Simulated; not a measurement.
## Ga2O3: geometry relaxation (part 1 of 2)

Ga2O3 (10 atoms in the cell), computed with DFT, PBE, plane-wave PAW, default files, scalar-relativistic, frozen cores, no spin polarisation.

Its volume is 0.98 times that of the source entry. It belongs to a series of runs on one base structure; here: volume scaled by 0.98, ions relaxed.

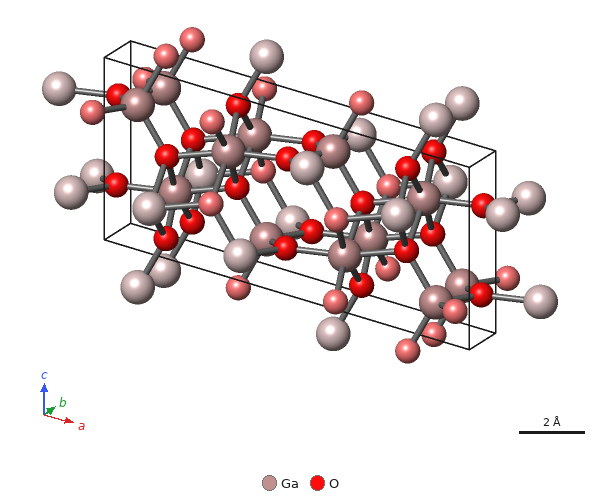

**Figure 1.** The structure as given in the input (ball-and-stick view of the cell 2 times as large as that of the calculation, set on its symmetry axes, seen slightly off an axis; neighbours outside the cell are drawn fainter). Near neighbours in the crystal (not all of them lie inside the picture): Ga has 4 O at 1.82 to 1.85 Å; Ga has 6 O at 1.92 to 2.06 Å; O has 3 Ga at 1.82 to 1.93 Å; O has 4 Ga at 1.85 to 2.06 Å.

### Input
```yaml
crystal:
  lattice:
    - [6.0660121878, -1.5083580822, 0.0]
    - [6.0660121878, 1.5083580822, 0.0]
    - [-1.3766866767, 0.0, 5.5922223059]
  atoms:
    - { symbol: Ga, position: [0.0911834302, 0.0911834302, 0.7953106212] }
    - { symbol: Ga, position: [0.9088165698, 0.9088165698, 0.2046893788] }
    - { symbol: Ga, position: [0.6595089011, 0.6595089011, 0.3127353835] }
    - { symbol: Ga, position: [0.3404910989, 0.3404910989, 0.6872646165] }
    - { symbol: O, position: [0.1689536918, 0.1689536918, 0.1084336113] }
    - { symbol: O, position: [0.8310463082, 0.8310463082, 0.8915663887] }
    - { symbol: O, position: [0.1722026851, 0.1722026851, 0.5603134499] }
    - { symbol: O, position: [0.8277973149, 0.8277973149, 0.4396865501] }
    - { symbol: O, position: [0.4967068029, 0.4967068029, 0.2537035306] }
    - { symbol: O, position: [0.5032931971, 0.5032931971, 0.7462964694] }
kpoints:
  mp_grid: { grid: [10, 10, 6] }
scf:
  occupations: { method: fermi_dirac, width: 0.02 }
hamiltonian:
  xc: pbe
  pseudopotentials: { kind: paw, frozen_core: stored }
output:
  forces: true
  stress: true
  populations: true
  efg: { quadrupole_moments_barn: { Ga: 0.107, O: -0.02558 } }
  write_density: true
  write_potential: true
  elf: true
  volumetric_format: npy
relax:
  f_tol: 0.02
  max_steps: 60
```

Machine: 4 threads of Intel Xeon (Granite Rapids), 64 GiB of memory available, shared host.

Launched with:
```bash
dft run input.yaml --threads 4 --pin off --max-ram 8192MiB --backend cpu --events-out ev --progress --plain --runs-dir out
```

### The program's output
```
Warning: output.stress: scf.convergence.dr2_threshold = 1e-7 eV (the SCF's general default) is looser than the 1e-9 eV advised for a printed stress (1e-10 eV for each atom of the cell: 10). What an SCF threshold leaves in a stress goes as its square root, and in the free energy as the threshold itself, and one threshold admits the most on a small cell: of the crystals measured, under no hybrid functional and no lock of the moments, on runs that ended without the residual-converged pass, on stresses that held no estimate of that error, the worst erred by over 100 MPa in a component at 1e-7 eV an atom and by under 5 at 1e-10. Every solve of this run answers to scf.convergence.dr2_threshold, and the tensor of one is reported: a single SCF on the reported geometry and on this run's grids (its basis.xc_grid and basis.ecutrho_ratio typed), with scf.convergence.dr2_threshold at 1e-9 eV or tighter, prints it and tightens no other solve. Else set scf.convergence.dr2_threshold to 1e-9 eV or tighter. The threshold is an SCF's pass mark: one that does not reach it within its budget of iterations ends unconverged, or closes short of it on a stop that the run arms, and scf.convergence.dr2_threshold's page says what that costs each kind of run
basis.fft_grid_basis auto: the FFT boxes are laid along the combinations [[1, -1, 0], [0, 1, 0], [0, 0, 1]] of the cell's own vectors, 3.017, 6.251 and 5.759 Å long. The dense box has 24×45×40 points. Along the cell's own vectors, as sized, it would have 45×45×40, 1.88 times as many. Of the 4 symmetry operations that the crystal satisfies within crystal.symmetry.tolerance (time reversal apart; of a slab, those that keep its plane) the dense box along the cell's own vectors carries 4, and the one as laid loses 2 of those. basis.fft_grid_basis: typed keeps the cell's own vectors: state it where this run's energies or levels are differenced outside the engine with another run's, or held beside a run that keeps those vectors. Those combinations have planes normal to reciprocal vector 3, as the cell's own vectors have. Each planar average written beside output.write_density, output.write_potential has a row for each plane of the box: 40. The volumetric files lie along those combinations, not along the cell's own vectors: a cube or XSF file states them, and fields.json those of NumPy files.
Engine: dft, x86_64-unknown-linux-gnu
Pseudopotentials: kind: paw
Pseudopotential: Ga, paw, valence charge 13, recommended cutoff 420 eV (normal), Ga.paw
Pseudopotential: O, paw, valence charge 6, recommended cutoff 420 eV (normal), O.paw
Functional definition: PBE
  parameter kappa = 0.804
  parameter beta = 0.06672455060314922
  exchange = pbe_x(kappa = kappa, mu = beta*pi^2/3)
  correlation = pbe_c(beta = beta)
Crystal: 10 atoms, lattice volume = 102.335 Å³
Basis set: ecut = 420 eV, 1995 PW (Γ), FFT grids on a1−a2, a2, a3, exchange–correlation on 48×90×80 points (8 copies of the dense FFT grid, shifted against one another)
Bands: 54, of which v1, the nominal top of the filled ones, is band 44 counted from 1 (43 counted from 0)
Symmetry: 4 space group operations
Space group: C2/m (ITA 12), of the structure as read, at distance tolerance 4.7e-5 Å
k-points: 172 of 600
Non-local potential: Ga, projectors of the file, l = 0: 2, l = 1: 2, l = 2: 3, l = 3: 1
Non-local potential: O, projectors of the file, l = 0: 2, l = 1: 2, l = 2: 1
PAW form: soft (Blöchl's): semilocal exchange-correlation on the pseudo side does not see the compensation charge
PAW one-centre angular grid: Ga, 590 points (default); XC on 64 Gauss nodes
PAW one-centre angular grid: O, 110 points (default); XC on 64 Gauss nodes
Initial density: superposition of atomic densities (neutral atoms: chi_scale 0, normalization atom), corrected by the library's trained network
Initial wavefunctions: pseudopotential atomic-orbital guess
Functional: x = pbe(κ = 0.804, μ = 0.2195149727645171), c = pbe(β = 0.06672455060314922)
SCF iter   1: F=—  HF=-18539.847373 eV  |F-HF|=—  |Δ(HF+E_count)|=         —  Δρ=1.10e-3  dr2=4.53e-4  ethr=1.77e-3  ⟨swp⟩=6.1  Hψ=34413  notcnv=0  defer=27
preconditioner: auto → Resta (q_TF=auto, 2.661 Å⁻¹)  ε∞=4.7  [insulator: Δε(μ)=2.566 eV  Ē_g=17.973 eV  σ=0.020 eV  W_gap=1.00  n_scr=34 (ndim 8)  ℏωp=34.4 eV  f_vac=0.009  D(μ)=0.00/eV (n_scr^D=0)  ε∞_Penn≈4.7]
SCF iter   2: F=—  HF=-18539.848325 eV  |F-HF|=—  |Δ(HF+E_count)|=   9.52e-4  Δρ=5.90e-4  dr2=1.37e-4  ethr=5.15e-7  ⟨swp⟩=2.6  Hψ=19873  notcnv=0  defer=449
SCF iter   3: F=—  HF=-18539.848759 eV  |F-HF|=—  |Δ(HF+E_count)|=   4.34e-4  Δρ=1.91e-4  dr2=2.42e-5  ethr=1.55e-7  ⟨swp⟩=2.0  Hψ=15702  notcnv=0  defer=449
iter 4 did not close the SCF: its close was put off for the readings that it lacked (scf_convergence_deferred on its scf_iter line)
SCF iter   4: F=-18539.848755 eV  HF=-18539.848752 eV  |F-HF|=2.05e-6  |Δ(HF+E_count)|=   6.84e-6  Δρ=6.42e-5  dr2=3.43e-6  ethr=2.76e-8  ⟨swp⟩=2.0  Hψ=15013  notcnv=0  defer=449
iter 5 did not close the SCF: its close was put off for the readings that it lacked (scf_convergence_deferred on its scf_iter line)
SCF iter   5: F=-18539.848755 eV  HF=-18539.848755 eV  |F-HF|=9.13e-8  |Δ(HF+E_count)|=   2.64e-6  Δρ=2.91e-5  dr2=7.31e-7  ethr=3.90e-9  ⟨swp⟩=2.0  Hψ=15718  notcnv=0  defer=449
SCF iter   6: F=-18539.848755 eV  HF=-18539.848755 eV  |F-HF|=4.75e-9  |Δ(HF+E_count)|=   2.98e-7  Δρ=1.25e-5  dr2=1.29e-7  ethr=8.30e-10  ⟨swp⟩=6.1  Hψ=61784  notcnv=0
SCF 1 converged in 6 iterations: F = -18539.848755 eV  dr2 = 1.29e-7
  greatest PAW one-centre occupation: 0.998 electrons in one spin orbital (limit 2), on the Ga atom at site 3 (counted from 0), in its partial waves of l = 2
relax step   1: F+E_penalty+E_count = -18539.84875541 eV  Δ(F+E_penalty+E_count) = +0.000e0 eV  max|allowed force component| = 1.180e-1 eV/Å  Δτ_max = 0.0000 Å  (6 SCF iters, dr2 threshold 1.00e-5 eV, accepted)
Initial density: handed on by an earlier stage of this run
Initial wavefunctions: those handed on with the density
iter 1 solved again at ethr=1.10e-6 eV; its pass at ethr=3.10e-3 eV (dr2=9.67e-4 eV) is discarded
SCF iter   1: F=—  HF=-18539.851685 eV  |F-HF|=—  |Δ(HF+E_count)|=         —  Δρ=1.75e-3  dr2=1.01e-3  ethr=1.10e-6  ⟨swp⟩=2.0  Hψ=25387  notcnv=0  defer=667
preconditioner: auto → Resta (q_TF=auto, 2.661 Å⁻¹)  ε∞=4.7  [insulator: Δε(μ)=2.547 eV  Ē_g=17.962 eV  σ=0.020 eV  W_gap=1.00  n_scr=34 (ndim 8)  ℏωp=34.4 eV  f_vac=0.008  D(μ)=0.00/eV (n_scr^D=0)  ε∞_Penn≈4.7]
SCF iter   2: F=—  HF=-18539.851522 eV  |F-HF|=—  |Δ(HF+E_count)|=   1.64e-4  Δρ=8.48e-4  dr2=2.53e-4  ethr=1.10e-6  ⟨swp⟩=2.3  Hψ=12449  notcnv=0  defer=667
SCF iter   3: F=—  HF=-18539.851537 eV  |F-HF|=—  |Δ(HF+E_count)|=   1.53e-5  Δρ=2.47e-4  dr2=4.16e-5  ethr=2.88e-7  ⟨swp⟩=2.1  Hψ=13847  notcnv=0  defer=667
SCF iter   4: F=—  HF=-18539.851533 eV  |F-HF|=—  |Δ(HF+E_count)|=   3.80e-6  Δρ=6.39e-5  dr2=4.24e-6  ethr=4.73e-8  ⟨swp⟩=2.0  Hψ=15411  notcnv=0  defer=667
SCF iter   5: F=—  HF=-18539.851533 eV  |F-HF|=—  |Δ(HF+E_count)|=   6.50e-8  Δρ=3.47e-5  dr2=8.77e-7  ethr=9.89e-10  ⟨swp⟩=8.9  Hψ=65042  notcnv=0
SCF iter   6: F=-18539.851533 eV  HF=-18539.851533 eV  |F-HF|=3.34e-8  |Δ(HF+E_count)|=   1.68e-7  Δρ=6.75e-6  dr2=4.54e-8  ethr=9.89e-10  ⟨swp⟩=8.1  Hψ=61412  notcnv=0
SCF 2 converged in 6 iterations: F = -18539.851533 eV  dr2 = 4.54e-8
relax step   2: F+E_penalty+E_count = -18539.85153294 eV  Δ(F+E_penalty+E_count) = -2.778e-3 eV  max|allowed force component| = 5.527e-2 eV/Å  Δτ_max = 0.0139 Å  (6 SCF iters, dr2 threshold 8.70e-7 eV, accepted)
SCF iter   1: F=—  HF=-18539.852824 eV  |F-HF|=—  |Δ(HF+E_count)|=         —  Δρ=1.61e-3  dr2=8.78e-4  ethr=1.07e-5  ⟨swp⟩=3.0  Hψ=21565  notcnv=0  defer=660
preconditioner: auto → Resta (q_TF=auto, 2.661 Å⁻¹)  ε∞=4.7  [insulator: Δε(μ)=2.531 eV  Ē_g=17.950 eV  σ=0.020 eV  W_gap=1.00  n_scr=34 (ndim 8)  ℏωp=34.4 eV  f_vac=0.007  D(μ)=0.00/eV (n_scr^D=0)  ε∞_Penn≈4.7]
SCF iter   2: F=—  HF=-18539.852698 eV  |F-HF|=—  |Δ(HF+E_count)|=   1.26e-4  Δρ=7.71e-4  dr2=2.19e-4  ethr=9.98e-7  ⟨swp⟩=2.4  Hψ=14134  notcnv=0  defer=660
SCF iter   3: F=—  HF=-18539.852689 eV  |F-HF|=—  |Δ(HF+E_count)|=   8.87e-6  Δρ=2.47e-4  dr2=3.95e-5  ethr=2.49e-7  ⟨swp⟩=2.3  Hψ=14850  notcnv=0  defer=660
SCF iter   4: F=—  HF=-18539.852705 eV  |F-HF|=—  |Δ(HF+E_count)|=   1.56e-5  Δρ=6.12e-5  dr2=3.57e-6  ethr=4.49e-8  ⟨swp⟩=2.0  Hψ=15456  notcnv=0  defer=660
SCF iter   5: F=—  HF=-18539.852705 eV  |F-HF|=—  |Δ(HF+E_count)|=   1.06e-7  Δρ=2.94e-5  dr2=6.44e-7  ethr=4.05e-9  ⟨swp⟩=2.6  Hψ=16003  notcnv=0  defer=660
SCF iter   6: F=-18539.852705 eV  HF=-18539.852705 eV  |F-HF|=2.51e-8  |Δ(HF+E_count)|=   2.04e-8  Δρ=6.64e-6  dr2=4.14e-8  ethr=1.14e-10  ⟨swp⟩=6.1  Hψ=61839  notcnv=0
SCF 3 converged in 6 iterations: F = -18539.852705 eV  dr2 = 4.14e-8
relax step   3: F+E_penalty+E_count = -18539.85270515 eV  Δ(F+E_penalty+E_count) = -1.172e-3 eV  max|allowed force component| = 2.593e-2 eV/Å  Δτ_max = 0.0129 Å  (6 SCF iters, accepted)
SCF iter   1: F=—  HF=-18539.852890 eV  |F-HF|=—  |Δ(HF+E_count)|=         —  Δρ=7.52e-4  dr2=1.83e-4  ethr=8.11e-7  ⟨swp⟩=2.0  Hψ=20855  notcnv=0  defer=663
preconditioner: auto → Resta (q_TF=auto, 2.661 Å⁻¹)  ε∞=4.7  [insulator: Δε(μ)=2.535 eV  Ē_g=17.949 eV  σ=0.020 eV  W_gap=1.00  n_scr=34 (ndim 8)  ℏωp=34.4 eV  f_vac=0.007  D(μ)=0.00/eV (n_scr^D=0)  ε∞_Penn≈4.7]
SCF iter   2: F=—  HF=-18539.852845 eV  |F-HF|=—  |Δ(HF+E_count)|=   4.49e-5  Δρ=3.63e-4  dr2=4.19e-5  ethr=2.08e-7  ⟨swp⟩=2.0  Hψ=14390  notcnv=0  defer=663
SCF iter   3: F=—  HF=-18539.852858 eV  |F-HF|=—  |Δ(HF+E_count)|=   1.28e-5  Δρ=6.33e-5  dr2=3.00e-6  ethr=4.76e-8  ⟨swp⟩=2.3  Hψ=15530  notcnv=0  defer=663
SCF iter   4: F=—  HF=-18539.852858 eV  |F-HF|=—  |Δ(HF+E_count)|=   1.22e-7  Δρ=2.26e-5  dr2=4.22e-7  ethr=3.41e-9  ⟨swp⟩=2.0  Hψ=15510  notcnv=0  defer=663
SCF iter   5: F=-18539.852858 eV  HF=-18539.852858 eV  |F-HF|=1.14e-8  |Δ(HF+E_count)|=   1.57e-7  Δρ=8.29e-6  dr2=5.41e-8  ethr=1.14e-10  ⟨swp⟩=7.7  Hψ=55630  notcnv=0
SCF 4 converged in 5 iterations: F = -18539.852858 eV  dr2 = 5.41e-8
relax step   4: F+E_penalty+E_count = -18539.85285803 eV  Δ(F+E_penalty+E_count) = -1.529e-4 eV  max|allowed force component| = 1.376e-2 eV/Å  Δτ_max = 0.0023 Å  (5 SCF iters, accepted)
```

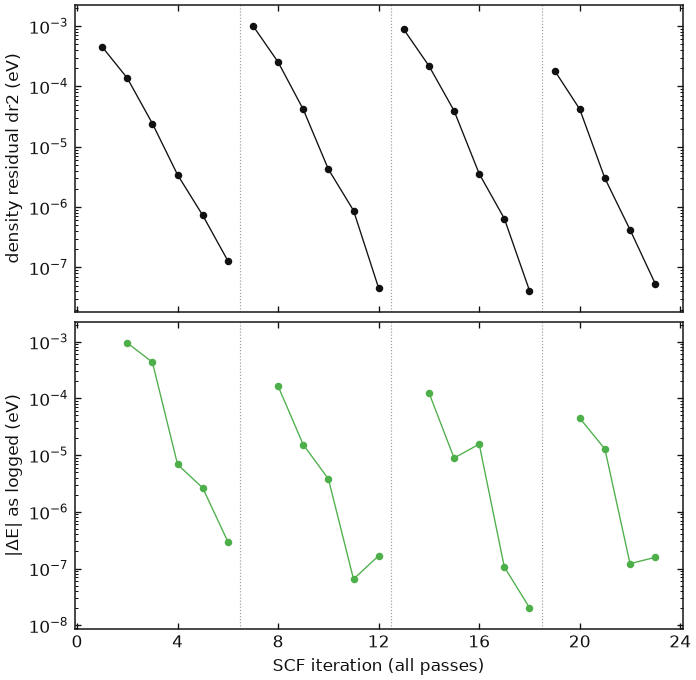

**Figure 2.** Convergence of the self-consistent field: density residual dr2 and size of the energy change against the SCF iteration. The dotted lines part the SCF passes of the relaxation: geometry steps, rejected trials and re-solves on a re-selected basis. The passes take 6, 6, 6 and 5 iterations.

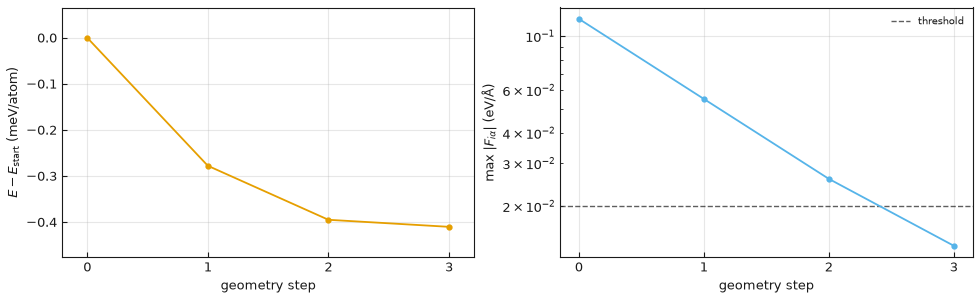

**Figure 3.** Progress of the relaxation, step by step (the first geometry is step 0 here and step 1 in the log).

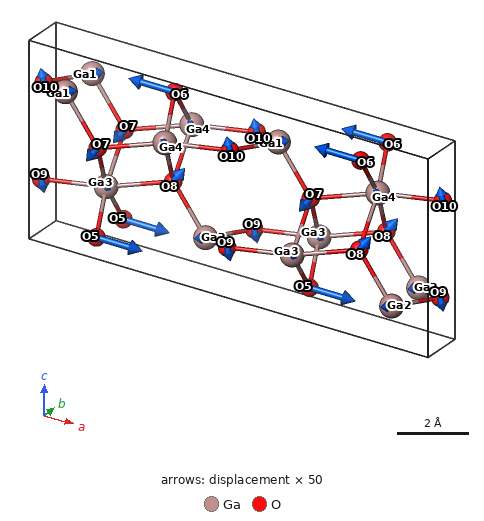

**Figure 4.** The starting structure with the displacements as blue arrows, magnified 50 times (ball-and-stick view of the cell 2 times as large as that of the calculation, set on its symmetry axes, seen slightly off an axis). The energy falls by 0.4 meV per atom in 3 geometry steps. Largest force component: 0.12 eV/Å at the start, 0.014 eV/Å at the end. The largest moves, 0.028 Å, are those of O5 and O6. By element the largest moves are O 0.028 Å, Ga 0.007 Å. The cell doesn't change. Among the contacts that change: Ga3–O8 1.997 → 2.003 Å, Ga3–O7 2.056 → 2.051 Å, Ga1–O10 1.830 → 1.835 Å, Ga3–O5 1.933 → 1.938 Å. The space group stays C2/m (No. 12). (Atoms are counted from 1 in the order of the input.)

```
NSCF: frozen V_eff on 172 k-points
the band table was solved once a step of the walk had ended and its energy, with any forces and stress, was formed, with the checks that follow a solve (41901 applications of the Hamiltonian). They found nothing against the state; the energy, forces and stress were not computed again (output.eigenvalues in the input reference)
SCF converged after 5 iterations
Free energy (F): -18539.852858 eV
Harris-Foulkes:  -18539.852858 eV  (|F-HF|=1.14e-8)
Internal energy: -18539.852858 eV  (E = F + TS)
E sigma→0 (E₀):  -18539.852858 eV
Fermi energy:    9.824527 eV
--- Per-component energies (eV) ---
  E_band       = -64.208010
  E_kinetic    = 1525.221642
  E_local      = -8963.286763  (includes V_loc(G=0)·N_el)
  E_nonlocal   = 2021.993211
  E_hartree    = 4033.843026
  E_xc         = -714.295777
  E_vxc        = -792.672558  (∫ρ·V_xc dr)
  E_paw        = -8942.602740  (= ΣΔE_a)
  E_vpaw       = -1923.155492  (= ΣTr[D̂ρ^β])
  E_aug_tail   = 0.014448  (compensation charges beyond the density's cutoff)
  E_ewald      = -7500.739905
  E_smearing   = -0.000000  (= −TS)
  E_closure    = 0.000000  (closes the sum)
  Σ components = -18539.852858   (vs F -18539.852858, Δ=0.00e0)
```

Run time: the run behind this (10 atoms in its input) took 36 s of wall time on 4 threads of Intel Xeon 6975P-C (Granite Rapids). The machine was shared, so the time is rough. The program was a development build.
